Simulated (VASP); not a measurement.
# Which magnetic order does CrCl3 take?

Aim: compare collinear orders of CrCl3. The start is a computed cell from the Materials Project.

Main program and level: VASP 6.6.1; PBE, DFT+U (Cr d 3.5 eV), spin-polarised, from parallel moments; plane waves and PAW (Cr_pv, Cl), in the first sound run; inputs show where later runs differ.

## (1) The structure

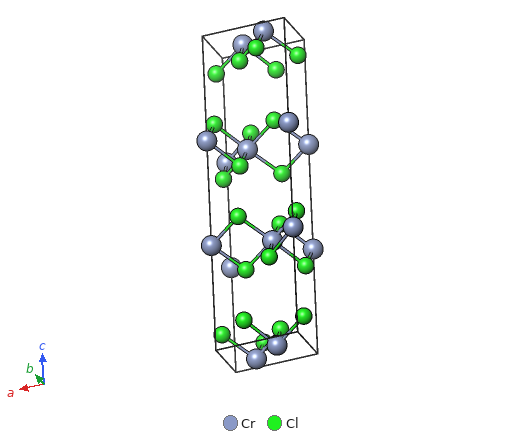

The starting structure, seen from a free direction (chromium light blue, chlorine green). This picture shows the conventional cell, with its axes. Bonds to atoms that aren't drawn are left out. Some periodic images of atoms are drawn too.

Coordinates:

```cif
data_structure
_symmetry_space_group_name_H-M 'P 1'
_symmetry_Int_Tables_number 1
_cell_length_a 6.8940
_cell_length_b 6.8940
_cell_length_c 6.8940
_cell_angle_alpha 51.555
_cell_angle_beta 51.555
_cell_angle_gamma 51.555
_cell_volume 185.63
loop_
_atom_site_label
_atom_site_type_symbol
_atom_site_fract_x
_atom_site_fract_y
_atom_site_fract_z
_atom_site_occupancy
Cr1 Cr 0.33347 0.33347 0.33347 1
Cr2 Cr 0.66653 0.66653 0.66653 1
Cl3 Cl 0.71899 0.07438 0.43065 1
Cl4 Cl 0.92562 0.56935 0.28101 1
Cl5 Cl 0.07438 0.43065 0.71899 1
Cl6 Cl 0.56935 0.28101 0.92562 1
Cl7 Cl 0.28101 0.92562 0.56935 1
Cl8 Cl 0.43065 0.71899 0.07438 1
```

## (2) Magnetic order, 8 atoms, start order ferro

Each run starts from other signs of the moments at the same geometry and cutoff; gentle mixing helps it keep them. Any wave vector in a name is a fraction of the reciprocal vectors of the first cell as typed.

The input, INCAR:

```
SYSTEM = CrCl3
PREC = Normal
ENCUT = 350
EDIFF = 1E-06
NELM = 150
ISMEAR = -1
SIGMA = 0.1
LREAL = .FALSE.
ALGO = Normal
GGA = PE
NBANDS = 42
ISPIN = 2
MAGMOM = 3 3 0 0 0 0 0 0
LDAU = .TRUE.
LDAUTYPE = 2
LDAUL = 2 -1
LDAUU = 3.5 0
LDAUJ = 0 0
LDAUPRINT = 1
LASPH = .TRUE.
LMAXMIX = 4
LORBIT = 11
LWAVE = .FALSE.
LCHARG = .TRUE.
KPAR = 4
AMIX = 0.2
BMIX = 1E-04
AMIX_MAG = 0.8
BMIX_MAG = 1E-04
```

The input, POSCAR:

```
CrCl3
1.0
    2.9980550308      1.7309278791      5.9617363935
   -2.9980550308      1.7309278791      5.9617363935
    0.0000000000     -3.4618557582      5.9617363935
Cr Cl
2 6
Direct
    0.3334694100      0.3334694100      0.3334694100
    0.6665305900      0.6665305900      0.6665305900
    0.7189922000      0.0743753200      0.4306540800
    0.9256246800      0.5693459200      0.2810078000
    0.0743753200      0.4306540800      0.7189922000
    0.5693459200      0.2810078000      0.9256246800
    0.2810078000      0.9256246800      0.5693459200
    0.4306540800      0.7189922000      0.0743753200
```

The input, KPOINTS:

```
Automatic mesh
0
Gamma
6 6 6
0 0 0
```

The projector-augmented-wave data sets are Cr_pv and Cl (PBE family, release 64).

Started as:

```
$ mpirun -np 4 vasp_std
```

Output:

```text
[banner, memory and clock lines left out]
running    4 mpi-ranks, on    1 nodes
 distrk:  each k-point on    1 cores,    4 groups
 distr:  one band on    1 cores,    1 groups

 POSCAR found type information on POSCAR CrCl
 POSCAR found :  2 types and       8 ions
 LDA part: xc-table for (Slater+PW92), standard interpolation
 POSCAR, INCAR and KPOINTS ok, starting setup
 FFT: planning ... GRIDC
 FFT: planning ... GRID_SOFT
 FFT: planning ... GRID
 WAVECAR not read
 entering main loop
       N       E                     dE             d eps       ncg     rms          rms(c)
DAV:   1     0.535217743350E+03    0.53522E+03   -0.27875E+04  7800   0.109E+03
DAV:   2     0.116325103540E+02   -0.52359E+03   -0.50225E+03  8498   0.313E+02
DAV:   3    -0.355448824445E+02   -0.47177E+02   -0.46786E+02  7516   0.100E+02
DAV:   4    -0.365747516673E+02   -0.10299E+01   -0.10284E+01  7816   0.162E+01
DAV:   5    -0.366048553498E+02   -0.30104E-01   -0.30098E-01  8962   0.263E+00    0.205E+01
DAV:   6    -0.347337255162E+02    0.18711E+01   -0.15997E+01  8298   0.274E+01    0.137E+01
DAV:   7    -0.350610346255E+02   -0.32731E+00   -0.17587E+00  7814   0.800E+00    0.109E+01
DAV:   8    -0.351572889577E+02   -0.96254E-01   -0.55201E-01  8234   0.443E+00    0.651E+00
DAV:   9    -0.352186258574E+02   -0.61337E-01   -0.25240E-01  8684   0.567E+00    0.375E+00
DAV:  10    -0.352398113691E+02   -0.21186E-01   -0.79445E-02  8044   0.311E+00    0.692E-01
DAV:  11    -0.352372050744E+02    0.26063E-02   -0.13344E-02  7028   0.593E-01    0.530E-01
DAV:  12    -0.352365086898E+02    0.69638E-03   -0.60031E-03  7386   0.318E-01    0.373E-01
DAV:  13    -0.352363840122E+02    0.12468E-03   -0.12259E-03  7516   0.213E-01    0.166E-01
DAV:  14    -0.352363790939E+02    0.49183E-05   -0.56298E-04  8340   0.193E-01    0.652E-02
DAV:  15    -0.352364067044E+02   -0.27610E-04   -0.11393E-04  7766   0.504E-02    0.227E-02
DAV:  16    -0.352364053667E+02    0.13377E-05   -0.13523E-05  7106   0.172E-02    0.168E-02
DAV:  17    -0.352364076707E+02   -0.23040E-05   -0.55460E-06  7580   0.215E-02    0.138E-02
DAV:  18    -0.352364084140E+02   -0.74334E-06   -0.17819E-06  4500   0.105E-02
   1 F= -.35236408E+02 E0= -.35236406E+02  d E =-.445891E-05  mag=     6.0000
```

Wall time 78 s (4 MPI ranks of AMD EPYC 7R43, shared host); peak memory 1.3 GiB; 5.1 min of CPU time.

Lines that name or quote the potential files are left out of all logs, and their timing lines are given in words.

Parts of OUTCAR (step 2):

```text
ion  position               nearest neighbor table
   1  0.333  0.333  0.333-   3 2.35   5 2.35   8 2.35   4 2.35   7 2.35   6 2.35
   2  0.667  0.667  0.667-   7 2.35   4 2.35   6 2.35   5 2.35   3 2.35   8 2.35
   3  0.719  0.074  0.431-   1 2.35   2 2.35
   4  0.926  0.569  0.281-   2 2.35   1 2.35
   5  0.074  0.431  0.719-   1 2.35   2 2.35
   6  0.569  0.281  0.926-   2 2.35   1 2.35
   7  0.281  0.926  0.569-   2 2.35   1 2.35
   8  0.431  0.719  0.074-   1 2.35   2 2.35

  LATTYP: Found a trigonal (rhomboedric) cell.
 ALAT       =     6.8939644702
 COS(alpha) =     0.6217568126

 Subroutine GETGRP returns: Found  6 space group operations
 (whereof  6 operations were pure point group operations)

The static configuration has the point symmetry S_6 .

 Found     40 irreducible k-points:

   k-points           NKPTS =     40   k-points in BZ     NKDIM =     40   number of bands    NBANDS=     42

   dimension x,y,z NGX =    32 NGY =   32 NGZ =   32
   dimension x,y,z NGXF=    64 NGYF=   64 NGZF=   64

   ENCUT  =  350.0 eV  25.72 Ry    5.07 a.u.  10.52 10.52 10.52*2*pi/ulx,y,z

   NELECT =      66.0000    total number of electrons

 k-points in reciprocal lattice and weights: Automatic mesh
   0.00000000  0.00000000  0.00000000       0.005
   0.16666667 -0.00000000  0.00000000       0.028
   0.33333333 -0.00000000  0.00000000       0.028
   0.50000000 -0.00000000  0.00000000       0.014
   0.16666667  0.16666667  0.00000000       0.028
   0.33333333  0.16666667  0.00000000       0.028
  -0.33333333  0.00000000 -0.16666667       0.028
   0.50000000  0.16666667  0.00000000       0.028
   0.50000000 -0.00000000 -0.16666667       0.028
[...]
-0.33333333  0.50000000  0.33333333       0.028
   0.50000000  0.50000000  0.50000000       0.005

atom =   1  type =  1  l = 2

 onsite density matrix

spin component  1

  0.7335  0.2840 -0.0000  0.0004  0.0000
  0.2840  0.5329  0.0000 -0.0000  0.0004
 -0.0000  0.0000  0.9337 -0.0000  0.0000
  0.0004 -0.0000 -0.0000  0.5329 -0.2840
  0.0000  0.0004  0.0000 -0.2840  0.7335

spin component  2

  0.0908 -0.0728 -0.0000 -0.0001 -0.0000
 -0.0728  0.1406 -0.0000 -0.0000 -0.0001
 -0.0000 -0.0000  0.0351  0.0000  0.0000
 -0.0001 -0.0000  0.0000  0.1406  0.0728
 -0.0000 -0.0001  0.0000  0.0728  0.0908

 occupancies and eigenvectors

  o =  0.0351  v =  0.0000  0.0000  0.0000  0.0000  0.0000 -0.0000 -0.0000  1.0000  0.0000 -0.0000      0.0000  0.0000  0.0000  0.0000  0.0000  0.0000  0.0000  0.0000  0.0000  0.0000
  o =  0.0388  v =  0.0000  0.0000  0.0000  0.0000  0.0000 -0.0009  0.0000  0.0000 -0.5815  0.8135      0.0000  0.0000  0.0000  0.0000  0.0000  0.0000  0.0000  0.0000  0.0000  0.0000
  o =  0.0388  v =  0.0000  0.0000  0.0000  0.0000  0.0000  0.8135  0.5815  0.0000  0.0000  0.0009      0.0000  0.0000  0.0000  0.0000  0.0000  0.0000  0.0000  0.0000  0.0000  0.0000
  o =  0.1926  v =  0.0000  0.0000  0.0000  0.0000  0.0000  0.0007 -0.0000 -0.0000 -0.8135 -0.5815      0.0000  0.0000  0.0000  0.0000  0.0000  0.0000  0.0000  0.0000  0.0000  0.0000
  o =  0.1926  v =  0.0000  0.0000  0.0000  0.0000  0.0000 -0.5815  0.8135 -0.0000 -0.0000 -0.0007      0.0000  0.0000  0.0000  0.0000  0.0000  0.0000  0.0000  0.0000  0.0000  0.0000
  o =  0.3320  v =  0.0008  0.0000  0.0000 -0.8164 -0.5776  0.0000  0.0000  0.0000  0.0000  0.0000      0.0000  0.0000  0.0000  0.0000  0.0000  0.0000  0.0000  0.0000  0.0000  0.0000
  o =  0.3320  v = -0.5776  0.8164  0.0000  0.0000 -0.0008  0.0000  0.0000  0.0000  0.0000  0.0000      0.0000  0.0000  0.0000  0.0000  0.0000  0.0000  0.0000  0.0000  0.0000  0.0000
  o =  0.9337  v = -0.0000  0.0000 -1.0000 -0.0000  0.0000  0.0000  0.0000  0.0000  0.0000  0.0000      0.0000  0.0000  0.0000  0.0000  0.0000  0.0000  0.0000  0.0000  0.0000  0.0000
  o =  0.9344  v = -0.0011 -0.0000  0.0000 -0.5776  0.8164  0.0000  0.0000  0.0000  0.0000  0.0000      0.0000  0.0000  0.0000  0.0000  0.0000  0.0000  0.0000  0.0000  0.0000  0.0000
  o =  0.9344  v =  0.8164  0.5776  0.0000 -0.0000  0.0011  0.0000  0.0000  0.0000  0.0000  0.0000      0.0000  0.0000  0.0000  0.0000  0.0000  0.0000  0.0000  0.0000  0.0000  0.0000

atom =   2  type =  1  l = 2

 onsite density matrix

spin component  1

spin component  2

 occupancies and eigenvectors

  o =  0.0351  v =  0.0000  0.0000  0.0000  0.0000  0.0000 -0.0000 -0.0000  1.0000  0.0000 -0.0000      0.0000  0.0000  0.0000  0.0000  0.0000  0.0000  0.0000  0.0000  0.0000  0.0000
  o =  0.0388  v =  0.0000  0.0000  0.0000  0.0000  0.0000 -0.0009  0.0000  0.0000 -0.5815  0.8135      0.0000  0.0000  0.0000  0.0000  0.0000  0.0000  0.0000  0.0000  0.0000  0.0000
  o =  0.0388  v =  0.0000  0.0000  0.0000  0.0000  0.0000  0.8135  0.5815  0.0000  0.0000  0.0009      0.0000  0.0000  0.0000  0.0000  0.0000  0.0000  0.0000  0.0000  0.0000  0.0000
  o =  0.1926  v =  0.0000  0.0000  0.0000  0.0000  0.0000  0.0007 -0.0000 -0.0000 -0.8135 -0.5815      0.0000  0.0000  0.0000  0.0000  0.0000  0.0000  0.0000  0.0000  0.0000  0.0000
  o =  0.1926  v =  0.0000  0.0000  0.0000  0.0000  0.0000 -0.5815  0.8135 -0.0000 -0.0000 -0.0007      0.0000  0.0000  0.0000  0.0000  0.0000  0.0000  0.0000  0.0000  0.0000  0.0000
  o =  0.3320  v = -0.0008 -0.0000 -0.0000  0.8164  0.5776  0.0000  0.0000  0.0000  0.0000  0.0000      0.0000  0.0000  0.0000  0.0000  0.0000  0.0000  0.0000  0.0000  0.0000  0.0000
  o =  0.3320  v =  0.5776 -0.8164 -0.0000 -0.0000  0.0008  0.0000  0.0000  0.0000  0.0000  0.0000      0.0000  0.0000  0.0000  0.0000  0.0000  0.0000  0.0000  0.0000  0.0000  0.0000
  o =  0.9337  v =  0.0000 -0.0000  1.0000  0.0000 -0.0000  0.0000  0.0000  0.0000  0.0000  0.0000      0.0000  0.0000  0.0000  0.0000  0.0000  0.0000  0.0000  0.0000  0.0000  0.0000
  o =  0.9344  v = -0.0011 -0.0000  0.0000 -0.5776  0.8164  0.0000  0.0000  0.0000  0.0000  0.0000      0.0000  0.0000  0.0000  0.0000  0.0000  0.0000  0.0000  0.0000  0.0000  0.0000
  o =  0.9344  v =  0.8164  0.5776  0.0000 -0.0000  0.0011  0.0000  0.0000  0.0000  0.0000  0.0000      0.0000  0.0000  0.0000  0.0000  0.0000  0.0000  0.0000  0.0000  0.0000  0.0000

 average (electrostatic) potential at core
       1 -74.9113       2 -74.9113       3 -93.1370       4 -93.1370       5 -93.1370
       6 -93.1370       7 -93.1370       8 -93.1370

 E-fermi :   2.2246

 spin component 1
 k-point     1 :       0.0000    0.0000    0.0000
  band No.  band energies     occupation
    ...
     32       0.5126      1.00000
     33       0.5650      1.00000
     34       0.5650      1.00000
     35       0.7858      1.00000
     36       0.7858      1.00000
     37       3.7393      0.00000
     38       3.7393      0.00000
     39       3.8954      0.00000
     40       3.8954      0.00000
     41       7.0366      0.00000
    ...

 k-point     2 :       0.1667   -0.0000    0.0000
  band No.  band energies     occupation
    ...
     32       0.4796      1.00000
     33       0.5165      1.00000
     34       0.5719      1.00000
     35       0.6854      1.00000
     36       0.8183      1.00000
     37       3.6961      0.00000
     38       3.7402      0.00000
     39       3.8308      0.00000
     40       3.8926      0.00000
     41       7.0382      0.00000
    ...

 k-point     3 :       0.3333   -0.0000    0.0000
  band No.  band energies     occupation
    ...
     32       0.3423      1.00000
     33       0.4411      1.00000
     34       0.5477      1.00000
     35       0.6638      1.00000
     36       0.8751      1.00000
     37       3.6486      0.00000
     38       3.7538      0.00000
     39       3.7746      0.00000
     40       3.8324      0.00000
     41       7.0386      0.00000
    ...

 k-point     4 :       0.5000   -0.0000    0.0000
  band No.  band energies     occupation
    ...
     32       0.2553      1.00000
     33       0.4369      1.00000
     34       0.4547      1.00000
     35       0.7264      1.00000
     36       0.9076      1.00000
     37       3.6588      0.00000
     38       3.7306      0.00000
     39       3.7808      0.00000
     40       3.7939      0.00000
     41       7.0384      0.00000
    ...

 k-point     5 :       0.1667    0.1667    0.0000
  band No.  band energies     occupation
    ...
     32       0.4382      1.00000
     33       0.5406      1.00000
     34       0.5442      1.00000
     35       0.7156      1.00000
     36       0.8036      1.00000
     37       3.6892      0.00000
     38       3.7330      0.00000
     39       3.8342      0.00000
     40       3.8806      0.00000
     41       7.0384      0.00000
    ...

 k-point     6 :       0.3333    0.1667    0.0000
  band No.  band energies     occupation
    ...
     32       0.3438      1.00000
     33       0.5118      1.00000
     34       0.5562      1.00000
     35       0.6717      1.00000
     36       0.8083      1.00000
     37       3.6459      0.00000
     38       3.7359      0.00000
     39       3.7620      0.00000
     40       3.8820      0.00000
     41       7.0389      0.00000
    ...

  Total        3.5360402      3.5360402      3.2183748      0.0000004      0.0000000      0.0000000
  in kB       30.5200458     30.5200458     27.7782326      0.0000034      0.0000000      0.0000000
  external PRESSURE =      29.6061081 kB  Pullay stress =       0.0000000 kB

  energy-cutoff  :      350.00
  volume of cell :      185.63
      direct lattice vectors                 reciprocal lattice vectors
     2.998055031  1.730927879  5.961736393     0.166774791  0.096287470  0.055912122
    -2.998055031  1.730927879  5.961736393    -0.166774791  0.096287470  0.055912122
     0.000000000 -3.461855758  5.961736393     0.000000000 -0.192574941  0.055912122

 POSITION                                       TOTAL-FORCE (eV/Angst)
 -----------------------------------------------------------------------------------
      0.00000      0.00000      5.96417         0.000000      0.000000     -0.008056
      0.00000      0.00000     11.92104         0.000000     -0.000000      0.008056
      1.93260     -0.11760      7.29729         0.089563      0.143604      0.269907
      1.06814      1.61488     10.58792        -0.079583      0.149366     -0.269907
     -1.06814     -1.61488      7.29729         0.079583     -0.149366      0.269907
      0.86445     -1.73248     10.58792         0.169146     -0.005762     -0.269907
     -1.93260      0.11760     10.58792        -0.089563     -0.143604     -0.269907
     -0.86445      1.73248      7.29729        -0.169146      0.005762      0.269907
 -----------------------------------------------------------------------------------
    total drift:                                0.000000      0.000000     -0.000000

  FREE ENERGIE OF THE ION-ELECTRON SYSTEM (eV)
  ---------------------------------------------------
  free  energy   TOTEN  =       -35.2364084140 eV

  energy  without entropy=      -35.2364039551  energy(sigma->0) =      -35.23640618

 total charge
# of ion       s       p       d       tot
------------------------------------------
    1        0.273   6.279   3.940  10.492
    2        0.273   6.279   3.940  10.492
    3        1.604   3.531   0.000   5.135
    4        1.604   3.531   0.000   5.135
    5        1.604   3.531   0.000   5.135
    6        1.604   3.531   0.000   5.135
    7        1.604   3.531   0.000   5.135
    8        1.604   3.531   0.000   5.135
--------------------------------------------------
tot         10.169  33.745   7.880  51.794

 magnetization (x)
# of ion       s       p       d       tot
------------------------------------------
    1        0.031   0.033   2.962   3.025
    2        0.031   0.033   2.962   3.025
    3       -0.001  -0.050   0.000  -0.051
    4       -0.001  -0.050   0.000  -0.051
    5       -0.001  -0.050   0.000  -0.051
    6       -0.001  -0.050   0.000  -0.051
    7       -0.001  -0.050   0.000  -0.051
    8       -0.001  -0.050   0.000  -0.051
--------------------------------------------------
tot          0.055  -0.234   5.923   5.744

[... 6 further parts left out ...]
```

The magnetic state follows from one typed start and may not be the lowest. The gap is read on the k-mesh alone, so it is an upper bound where the band edges lie off the mesh.

Numbers from this step:

| Quantity | Value |
| --- | --- |
| electronic cycles | 18 |
| electrons | 66 |
| free energy (TOTEN) | -35.24 eV |
| Fermi energy | 2.225 eV |
| moment of the cell, from the last line of the log | 6 μB |
| metallic | no |
| gap on the k-mesh | 2.672 eV |
| least direct gap on the k-mesh | 2.696 eV |

Spin moment in the PAW sphere by atom:

| atom | spin moment in the PAW sphere (μB) |
| --- | --- |
| Cr1 | 3.02 |
| Cr2 | 3.02 |
| Cl3 | -0.05 |
| Cl4 | -0.05 |
| Cl5 | -0.05 |
| Cl6 | -0.05 |
| Cl7 | -0.05 |
| Cl8 | -0.05 |

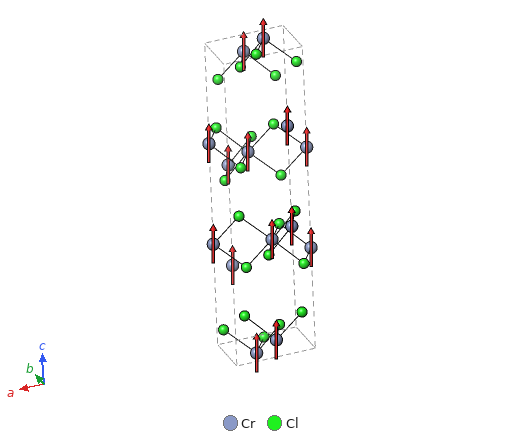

Spin moment in the PAW sphere as arrows, the longest 3.02 μB. Up and down stand for the sign. Arrows give size and sign along the axis of quantisation, drawn up and down the page. Bonds to atoms that aren't drawn are left out. Some periodic images of atoms are drawn too.

Force by atom:

| atom | x (eV/Å) | y (eV/Å) | z (eV/Å) | size |
| --- | --- | --- | --- | --- |
| Cr1 | 0.000 | 0.000 | -0.008 | 0.008 |
| Cr2 | 0.000 | 0.000 | 0.008 | 0.008 |
| Cl3 | 0.090 | 0.144 | 0.270 | 0.319 |
| Cl4 | -0.080 | 0.149 | -0.270 | 0.319 |
| Cl5 | 0.080 | -0.149 | 0.270 | 0.319 |
| Cl6 | 0.169 | -0.006 | -0.270 | 0.319 |
| Cl7 | -0.090 | -0.144 | -0.270 | 0.319 |
| Cl8 | -0.169 | 0.006 | 0.270 | 0.319 |

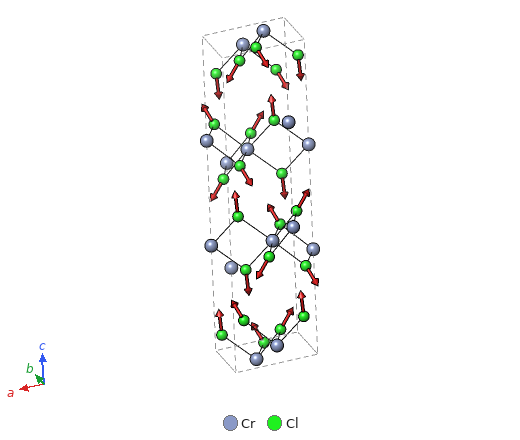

Force as arrows, the longest 0.319 eV/Å. Bonds to atoms that aren't drawn are left out. Some periodic images of atoms are drawn too.

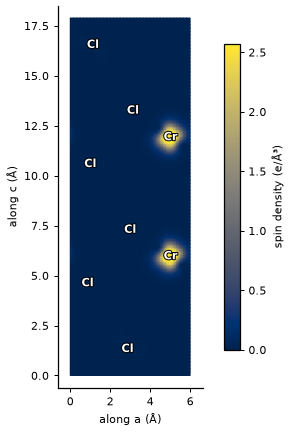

Spin density in the ac plane of the conventional cell at fractional y = 0.000, with atoms of Cr and Cl within 0.2 Å of it. The map starts off the cell's origin, so that atoms lie inside it.

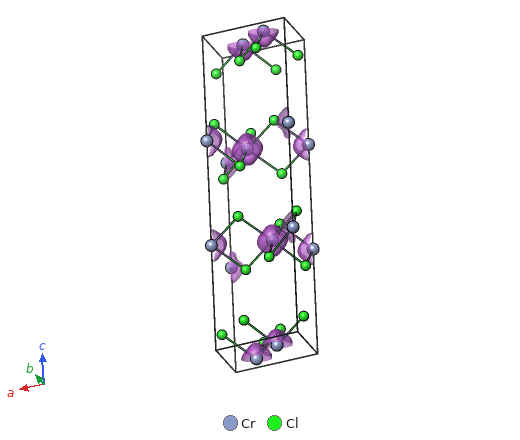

Surface of spin density = 0.27 e/Å³, which holds about 70 % of the integral of its size. Bonds to atoms that aren't drawn are left out.

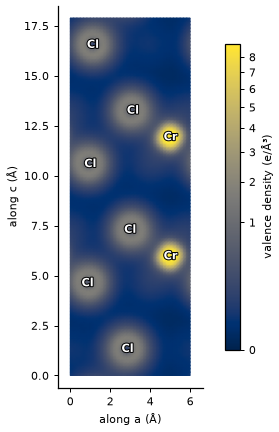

Valence density in the ac plane of the conventional cell at fractional y = 0.000, with atoms of Cr and Cl within 0.2 Å of it. It is the smooth field of the valence electrons, not physical close to the nuclei. The map starts off the cell's origin, so that atoms lie inside it. The colour scale is stretched toward low values.

The largest moment at the end is 3.02 μB, and the moments of the cell sum to 6.00 μB.

[end of part 1 of 6]

[Lines on the potential files, build, host, timing and source positions are cut from VASP's logs without a mark.]

[Logs are printed without paths, hosts, clocks, repeated set-up lines and the standing remarks that a program may print on its own settings, such as how far it seeks lower states.]

[Hosts, paths, dates, database ids (printed as entryN), source tags and the programs' standing remarks are cut or masked in the printed files.]

[Runs that stopped without an error message from VASP are left out.]

[In band tables of VASP the shares of atoms and orbitals are scaled to a sum of 1 inside the atoms' spheres.]
